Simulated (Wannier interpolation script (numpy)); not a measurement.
# W: orbital against spin Hall effect

Tungsten (W), cubic, space group Pm3̄n (No. 223), a = 5.083 Å. The run is a PBE calculation with spin–orbit coupling in Quantum ESPRESSO; Wannier functions (3 × 3 × 3 k-points) carry it to the 48 × 48 × 48 points of the sum, with Fermi occupations at 300 K. Both curves are the component with angular momentum along z, current along x and field along y. The orbital current counts angular momentum about the atoms, in d and f shells and in the p shells of p-block atoms. Counting the metals' outer p shells too can change it greatly.

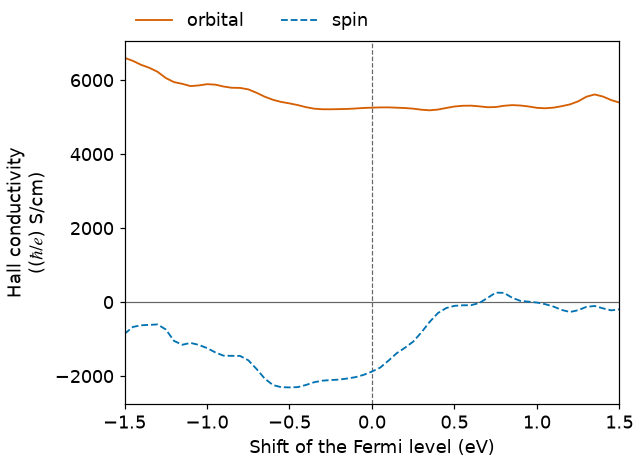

At the Fermi level the orbital Hall conductivity is 5250 (ħ/e) S/cm and the spin Hall conductivity −1880 (ħ/e) S/cm. The orbital part is 2.8 times as large and has the opposite sign. Over the range shown the spin curve changes sign at about +0.65 and +0.95 eV and the orbital one doesn't. The shift moves the filling alone; the bands stay those of the pure crystal. Impurity scattering (skew scattering, side jump) isn't included. W normally takes another structure (Im3̄m).

The underlying crystal structure is not the ambient form of W, or its cell was measured under non-ambient conditions.

Measured cost of this study's runs, whether or not they are used above (PBE, spin-orbit, W, 8 atoms, cutoff 761.9 eV), on shared hosts:

| program | run | k-mesh | hardware | wall time |
| --- | --- | --- | --- | --- |
| Quantum ESPRESSO's pw.x | SCF | 4×4×4 | 8 MPI ranks of Arm Neoverse V1 | 3.1 min |
| Quantum ESPRESSO's pw.x | states at fixed density | 3×3×3 | 8 MPI ranks of Arm Neoverse V1 | 18 min |
| Wannier interpolation script | sums over meshes up to 48×48×48 | 3×3×3 | 8 threads of Arm Neoverse V1 | 2.6 min |

Each time is that of one step. Some steps read the files of earlier runs, which need not all be listed here.
